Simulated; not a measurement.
# Atoms in YH₃O₃

YH₃O₃ (space group P6₃/m, No. 176), a = 6.520 Å and c = 3.561 Å. Cell and atoms were relaxed with RPBE.

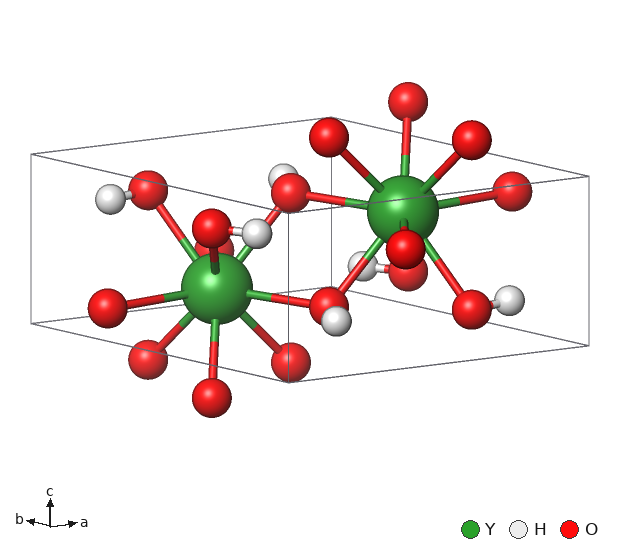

The frame is the conventional cell. Atoms beyond the cell are drawn where they complete the neighbours of those inside.

## Exercises

1. By how many O atoms is Y surrounded, and in which shape?
2. How many O atoms surround each H, and how far away?

## Answers

1. Nine O, at the corners of a distorted tricapped trigonal prism, six at 2.43 Å and three at 2.56 Å.
2. One O, 0.97 Å away.

Run time: 21 s on 8 threads of Arm Neoverse V2, shared host (cell relaxation, RPBE, YH3O3, 14 atoms, k-mesh 6×6×6, cutoff 420 eV).
